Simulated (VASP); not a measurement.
# VO2 with LDA + U: from relaxation to properties, part 5 of 8

What structure and properties does LDA + U give VO2, and how near are they to the measured ones? The start is a cell from a database of measured crystal structures.

VASP 6.6.1; LDA, DFT+U (V d 4 eV), spin-polarised from a ferromagnetic start; plane waves and PAW (V_sv, O).

Still holding for the runs below: The magnetic state follows from one typed start and may not be the lowest.

So far, gap on the k-mesh (eV): step 2 (relaxing cell and atoms (LDA + U)) 1.06; step 3 (single point with fields (LDA + U)) 1.04.

## 5. Density of states (LDA + U)

A density of states needs more k-points than a total energy; ISMEAR = -5 takes tetrahedra, and LORBIT projects the states on the PAW spheres. The mesh is finer than in the run before.

File INCAR:

```
SYSTEM = VO2
PREC = Accurate
ENCUT = 520
EDIFF = 1E-06
NELM = 100
ISMEAR = -5
SIGMA = 0.05
LREAL = .FALSE.
ALGO = Normal
GGA = CA
NBANDS = 84
ISPIN = 2
MAGMOM = 1.051 1.051 1.051 1.051 -0.041 -0.041 -0.041 -0.041 -0.04 -0.04 -0.04 -0.04
LDAU = .TRUE.
LDAUTYPE = 2
LDAUL = 2 -1
LDAUU = 4 0
LDAUJ = 0 0
LDAUPRINT = 1
LASPH = .TRUE.
LMAXMIX = 4
LORBIT = 11
LWAVE = .FALSE.
LCHARG = .FALSE.
KPAR = 8
NEDOS = 2001
```

File POSCAR:

```
VO2
1.0
    5.3424908931      0.0000000000      0.1480217490
    0.0000000000      4.4350195388      0.0000000000
   -2.1585484251      0.0000000000      4.8887732970
V O
4 8
Direct
    0.2500551738      0.9998796099      0.2499998730
    0.7499448262      0.4998796099      0.2500001270
    0.7499448262      0.0001203901      0.7500001270
    0.2500551738      0.5001203901      0.7499998730
    0.0997190749      0.7998236279      0.8999944217
    0.9002809251      0.2998236279      0.6000055783
    0.9002809251      0.2001763721      0.1000055783
    0.0997190749      0.7001763721      0.3999944217
    0.4002057609      0.2996336517      0.0997437883
    0.5997942391      0.7996336517      0.4002562117
    0.5997942391      0.7003663483      0.9002562117
    0.4002057609      0.2003663483      0.5997437883
```

File KPOINTS:

```
Automatic mesh
0
Gamma
6 7 6
0 0 0
```

Potentials, in the order of the species: V_sv and O (LDA family, release 64).

The run is started by

```
$ mpirun -np 8 vasp_std
```

What it wrote:

```text
[... set-up lines as in an earlier step ...]
 entering main loop
       N       E                     dE             d eps       ncg     rms          rms(c)
DAV:   1     0.136741438099E+04    0.13674E+04   -0.53225E+04 26904   0.131E+03
DAV:   2    -0.204512439119E+02   -0.13879E+04   -0.12909E+04 27448   0.445E+02
DAV:   3    -0.132592752371E+03   -0.11214E+03   -0.10938E+03 30164   0.142E+02
DAV:   4    -0.134488817265E+03   -0.18961E+01   -0.18897E+01 30096   0.195E+01
DAV:   5    -0.134502737523E+03   -0.13920E-01   -0.13914E-01 29876   0.179E+00    0.670E+01
DAV:   6    -0.105304194849E+03    0.29199E+02   -0.92495E+01 33660   0.679E+01    0.308E+01
DAV:   7    -0.102852406055E+03    0.24518E+01   -0.46158E+01 28520   0.490E+01    0.295E+01
DAV:   8    -0.101012220368E+03    0.18402E+01   -0.41577E+00 28648   0.126E+01    0.120E+01
DAV:   9    -0.100660877553E+03    0.35134E+00   -0.81241E-01 31944   0.780E+00    0.302E+00
DAV:  10    -0.100753190568E+03   -0.92313E-01   -0.22984E-01 28948   0.256E+00    0.230E+00
DAV:  11    -0.100776786269E+03   -0.23596E-01   -0.26964E-02 29652   0.988E-01    0.657E-01
DAV:  12    -0.100776639237E+03    0.14703E-03   -0.94628E-03 29976   0.696E-01    0.237E-01
DAV:  13    -0.100776444744E+03    0.19449E-03   -0.61781E-04 29368   0.140E-01    0.130E-01
DAV:  14    -0.100776481208E+03   -0.36464E-04   -0.30696E-04 29400   0.805E-02    0.384E-02
DAV:  15    -0.100776495072E+03   -0.13864E-04   -0.27465E-05 29708   0.249E-02    0.318E-02
DAV:  16    -0.100776500730E+03   -0.56583E-05   -0.14429E-05 28176   0.204E-02    0.108E-02
DAV:  17    -0.100776503001E+03   -0.22705E-05   -0.43364E-06 20468   0.689E-03    0.702E-03
DAV:  18    -0.100776505095E+03   -0.20938E-05   -0.59333E-06 17668   0.772E-03    0.688E-03
DAV:  19    -0.100776507433E+03   -0.23383E-05   -0.15916E-05 22760   0.134E-02    0.461E-03
DAV:  20    -0.100776508522E+03   -0.10895E-05   -0.82351E-06 19948   0.797E-03    0.277E-03
DAV:  21    -0.100776509069E+03   -0.54647E-06   -0.74177E-06 18648   0.702E-03
   1 F= -.10077651E+03 E0= -.10077651E+03  d E =0.000000E+00  mag=     4.0000
```

Wall time 2.5 min (8 MPI ranks of Intel Xeon 6975P-C (Granite Rapids), shared host); peak memory 7.4 GiB.

Parts of OUTCAR (step 5):

```text
   k-points           NKPTS =     80   k-points in BZ     NKDIM =     80   number of bands    NBANDS=     84

   NELECT =     100.0000    total number of electrons

atom =   1  type =  1  l = 2

 onsite density matrix

spin component  1

  0.4526 -0.1437  0.1529  0.1446  0.0328
 -0.1437  0.3162 -0.0228 -0.1323 -0.0636
  0.1529 -0.0228  0.3995  0.2500  0.0647
  0.1446 -0.1323  0.2500  0.5457  0.1281
  0.0328 -0.0636  0.0647  0.1281  0.2153

spin component  2

  0.2274 -0.0201 -0.0230 -0.0959 -0.0436
 -0.0201  0.2081  0.0887  0.0199 -0.0153
 -0.0230  0.0887  0.1731 -0.0169 -0.0219
 -0.0959  0.0199 -0.0169  0.1483  0.0150
 -0.0436 -0.0153 -0.0219  0.0150  0.1429

 occupancies and eigenvectors

  o =  0.0631  v =  0.0000  0.0000  0.0000  0.0000  0.0000 -0.4662  0.2951 -0.4770 -0.6522 -0.2065      0.0000  0.0000  0.0000  0.0000  0.0000  0.0000  0.0000  0.0000  0.0000  0.0000
  o =  0.1150  v =  0.0000  0.0000  0.0000  0.0000  0.0000 -0.3773 -0.5970  0.5541 -0.3050 -0.3181      0.0000  0.0000  0.0000  0.0000  0.0000  0.0000  0.0000  0.0000  0.0000  0.0000
  o =  0.1287  v =  0.0000  0.0000  0.0000  0.0000  0.0000 -0.0007  0.0021  0.2465 -0.4505  0.8581      0.0000  0.0000  0.0000  0.0000  0.0000  0.0000  0.0000  0.0000  0.0000  0.0000
  o =  0.1451  v =  0.3772  0.5971 -0.5538  0.3046  0.3189  0.0000  0.0000  0.0000  0.0000  0.0000      0.0000  0.0000  0.0000  0.0000  0.0000  0.0000  0.0000  0.0000  0.0000  0.0000
  o =  0.1664  v = -0.0014  0.0018  0.2468 -0.4511  0.8577  0.0000  0.0000  0.0000  0.0000  0.0000      0.0000  0.0000  0.0000  0.0000  0.0000  0.0000  0.0000  0.0000  0.0000  0.0000
  o =  0.2755  v =  0.0000  0.0000  0.0000  0.0000  0.0000  0.3772  0.5992  0.5531 -0.3021 -0.3187      0.0000  0.0000  0.0000  0.0000  0.0000  0.0000  0.0000  0.0000  0.0000  0.0000
  o =  0.3053  v =  0.3779  0.5986  0.5528 -0.3026 -0.3189  0.0000  0.0000  0.0000  0.0000  0.0000      0.0000  0.0000  0.0000  0.0000  0.0000  0.0000  0.0000  0.0000  0.0000  0.0000
  o =  0.3174  v =  0.0000  0.0000  0.0000  0.0000  0.0000 -0.7057  0.4444  0.3143  0.4329  0.1353      0.0000  0.0000  0.0000  0.0000  0.0000  0.0000  0.0000  0.0000  0.0000  0.0000
  o =  0.3847  v =  0.7116 -0.4489 -0.3084 -0.4238 -0.1321  0.0000  0.0000  0.0000  0.0000  0.0000      0.0000  0.0000  0.0000  0.0000  0.0000  0.0000  0.0000  0.0000  0.0000  0.0000
  o =  0.9279  v = -0.4567  0.2891 -0.4813 -0.6577 -0.2088  0.0000  0.0000  0.0000  0.0000  0.0000      0.0000  0.0000  0.0000  0.0000  0.0000  0.0000  0.0000  0.0000  0.0000  0.0000

atom =   2  type =  1  l = 2

 onsite density matrix

spin component  1

  0.4526 -0.1437 -0.1529 -0.1446 -0.0328
 -0.1437  0.3162  0.0228  0.1323  0.0636
 -0.1529  0.0228  0.3995  0.2500  0.0647
 -0.1446  0.1323  0.2500  0.5457  0.1281
 -0.0328  0.0636  0.0647  0.1281  0.2153

spin component  2

  0.2274 -0.0201  0.0230  0.0959  0.0436
 -0.0201  0.2081 -0.0887 -0.0199  0.0153
  0.0230 -0.0887  0.1731 -0.0169 -0.0219
  0.0959 -0.0199 -0.0169  0.1483  0.0150
  0.0436  0.0153 -0.0219  0.0150  0.1429

 occupancies and eigenvectors

  o =  0.0631  v =  0.0000  0.0000  0.0000  0.0000  0.0000 -0.4662  0.2951  0.4770  0.6522  0.2065      0.0000  0.0000  0.0000  0.0000  0.0000  0.0000  0.0000  0.0000  0.0000  0.0000
  o =  0.1150  v =  0.0000  0.0000  0.0000  0.0000  0.0000 -0.3773 -0.5970 -0.5541  0.3050  0.3181      0.0000  0.0000  0.0000  0.0000  0.0000  0.0000  0.0000  0.0000  0.0000  0.0000
  o =  0.1287  v =  0.0000  0.0000  0.0000  0.0000  0.0000  0.0007 -0.0021  0.2465 -0.4505  0.8581      0.0000  0.0000  0.0000  0.0000  0.0000  0.0000  0.0000  0.0000  0.0000  0.0000
  o =  0.1451  v =  0.3772  0.5971  0.5538 -0.3046 -0.3189  0.0000  0.0000  0.0000  0.0000  0.0000      0.0000  0.0000  0.0000  0.0000  0.0000  0.0000  0.0000  0.0000  0.0000  0.0000
  o =  0.1664  v =  0.0014 -0.0018  0.2468 -0.4511  0.8577  0.0000  0.0000  0.0000  0.0000  0.0000      0.0000  0.0000  0.0000  0.0000  0.0000  0.0000  0.0000  0.0000  0.0000  0.0000
  o =  0.2755  v =  0.0000  0.0000  0.0000  0.0000  0.0000  0.3772  0.5992 -0.5531  0.3021  0.3187      0.0000  0.0000  0.0000  0.0000  0.0000  0.0000  0.0000  0.0000  0.0000  0.0000
  o =  0.3053  v =  0.3779  0.5986 -0.5528  0.3026  0.3189  0.0000  0.0000  0.0000  0.0000  0.0000      0.0000  0.0000  0.0000  0.0000  0.0000  0.0000  0.0000  0.0000  0.0000  0.0000
  o =  0.3174  v =  0.0000  0.0000  0.0000  0.0000  0.0000 -0.7057  0.4444 -0.3143 -0.4329 -0.1353      0.0000  0.0000  0.0000  0.0000  0.0000  0.0000  0.0000  0.0000  0.0000  0.0000
  o =  0.3847  v =  0.7116 -0.4489  0.3084  0.4238  0.1321  0.0000  0.0000  0.0000  0.0000  0.0000      0.0000  0.0000  0.0000  0.0000  0.0000  0.0000  0.0000  0.0000  0.0000  0.0000
  o =  0.9279  v = -0.4567  0.2891  0.4813  0.6577  0.2088  0.0000  0.0000  0.0000  0.0000  0.0000      0.0000  0.0000  0.0000  0.0000  0.0000  0.0000  0.0000  0.0000  0.0000  0.0000

atom =   3  type =  1  l = 2

 onsite density matrix

spin component  1

spin component  2

 occupancies and eigenvectors

atom =   4  type =  1  l = 2

 onsite density matrix

spin component  1

spin component  2

 occupancies and eigenvectors

 E-fermi :   5.1825

 spin component 1
 k-point     1 :       0.0000    0.0000    0.0000
  band No.  band energies     occupation
    ...
     48       4.4949      1.00000
     49       4.4950      1.00000
     50       4.5704      1.00000
     51       4.5711      1.00000
     52       5.1394      1.00000
     53       6.2267      0.00000
     54       6.2270      0.00000
     55       6.5328      0.00000
     56       6.6344      0.00000
     57       6.6360      0.00000
    ...

 k-point     2 :       0.1667    0.0000    0.0000
  band No.  band energies     occupation
    ...
     48       4.5513      1.00000
     49       4.6090      1.00000
     50       4.6125      1.00000
     51       4.6864      1.00000
     52       5.0306      1.00000
     53       6.2989      0.00000
     54       6.5306      0.00000
     55       6.5430      0.00000
     56       6.7921      0.00000
     57       6.8569      0.00000
    ...

  Total        0.0306434     -0.0136473      0.0765793      0.0000000      0.0000000      0.0666976
  in kB        0.4187245     -0.1864818      1.0464099      0.0000000      0.0000000      0.9113829
  external PRESSURE =       0.4262176 kB  Pullay stress =       0.0000000 kB

 POSITION                                       TOTAL-FORCE (eV/Angst)
 -----------------------------------------------------------------------------------
      0.79628      4.43449      1.25921        -0.005504      0.002216     -0.001615
      3.46694      2.21698      1.33320         0.005504      0.002216      0.001615
      2.38766      0.00053      3.77759         0.005504     -0.002216      0.001615
     -0.28299      2.21804      3.70359        -0.005504     -0.002216     -0.001615
     -1.40993      3.54723      4.41463         0.005304     -0.001154      0.004823
      3.51460      1.32972      3.06655        -0.005304     -0.001154     -0.004823
      4.59388      0.88779      0.62217        -0.005304      0.001154     -0.004823
     -0.33066      3.10530      1.97024         0.005304      0.001154      0.004823
      1.92279      1.32888      0.54686        -0.003040      0.002371     -0.000492
      2.34042      3.54639      2.04554         0.003040      0.002371      0.000492
      1.26115      3.10614      4.48993         0.003040     -0.002371      0.000492
      0.84352      0.88863      2.99125        -0.003040     -0.002371     -0.000492
 -----------------------------------------------------------------------------------
    total drift:                                0.000000      0.000000      0.000000

  FREE ENERGIE OF THE ION-ELECTRON SYSTEM (eV)
  ---------------------------------------------------
  free  energy   TOTEN  =      -100.7765090690 eV

  energy  without entropy=     -100.7765090690  energy(sigma->0) =     -100.77650907

 magnetization (x)
# of ion       s       p       d       tot
------------------------------------------
    1        0.013   0.011   1.027   1.051
    2        0.013   0.011   1.027   1.051
    3        0.013   0.011   1.027   1.051
    4        0.013   0.011   1.027   1.051
    5       -0.002  -0.039   0.000  -0.041
    6       -0.002  -0.039   0.000  -0.041
    7       -0.002  -0.039   0.000  -0.041
    8       -0.002  -0.039   0.000  -0.041
    9       -0.002  -0.039   0.000  -0.041
   10       -0.002  -0.039   0.000  -0.041
   11       -0.002  -0.039   0.000  -0.041
   12       -0.002  -0.039   0.000  -0.041
--------------------------------------------------
tot          0.035  -0.263   4.109   3.880

[... 7 parts as in an earlier step ...]

[... 14 further parts left out ...]
```

Numbers from this step:

* irreducible k-points: 80
* free energy (TOTEN): -100.7765 eV
* Fermi energy: 5.183 eV
* pressure: 0.04262 GPa
* valence top at k: 0.5, 0.1429, 0
* gap on the k-mesh: 1.046 eV

The density of states has structure finer than the step of the table below, so its rows give means over 1 eV, whole bins alone (the curve runs from -12.0 to 2.70 eV). Peaks (eV: height): total up -5.4: 6.27, -4.3: 6.09, -3.1: 7.53, -0.6: 8.38; total down -5.1: 7.73, -4.1: 6.23, -2.9: 6.60, 2.6: 7.74; O p up -4.3: 3.07, -3.1: 4.36, -2.4: 3.00, -1.1: 2.90; O p down -5.1: 3.84, -4.1: 3.33, -2.9: 4.08, -1.2: 3.93; V d up -4.3: 1.54, -0.6: 5.87, 2.0: 4.67, 2.6: 3.38.

States under -12.0 eV and over 2.7 eV are left out. The density of states by energy, zero at the valence-band top; means over each step; 7 of 12 lines; values in states/eV/cell:

```tsv
energy (eV)	total up	total down	O p up	O p down	V d up	V d down	V p up
-8	0	0	0	0	0	0	0
-7	0.362	0	0.153	0	0.106	0	0.00414
-6	2.93	1.43	1.29	0.717	0.747	0.252	0.0916
-5	4.31	5.49	2.04	2.75	1.05	1.01	0.104
-4	4.31	4.27	2.23	2.31	0.945	0.886	0.109
-3	4.95	5.09	2.83	3.10	0.748	0.532	0.234
-2	4.27	4.31	2.46	2.79	0.768	0.419	0.0960
-1	4.60	3.29	2.09	2.37	1.70	0.136	0.0526
0	2.26	0.120	0.701	0.0929	1.28	5.6e-4	0.0565
1	1.09	0	0.0643	0	0.912	0	0.00419
2	3.70	2.34	0.415	0.115	2.95	1.99	0.0175
```

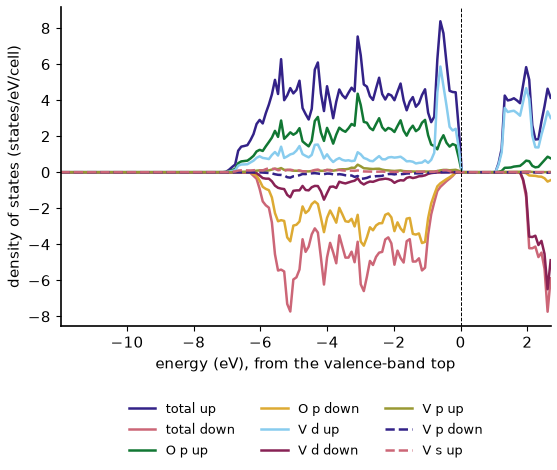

Density of states against energy. Down spins are drawn negative.

The gap on this mesh is 1.05 eV. In the top eV of the valence band the largest shares in the PAW spheres are V d 46 % and O p 39 %; in the lowest eV of the conduction band, V d 83 % and O p 8 %. The rest lies in smaller channels or between the spheres.

(Part 5 of 8 ends here.)

[Lines on the potential files, build, host, timing and source positions are cut from VASP's logs without a mark.]

[Logs are printed without paths, hosts, clocks, repeated set-up lines and the standing remarks that a program may print on its own settings, such as how far it seeks lower states.]

[Hosts, paths, dates, database ids (printed as entryN), source tags and the programs' standing remarks are cut or masked in the printed files.]

[A measured line is paired with the nearest computed mode of its activity, which favours agreement.]

[In band tables of VASP the shares of atoms and orbitals are scaled to a sum of 1 inside the atoms' spheres.]
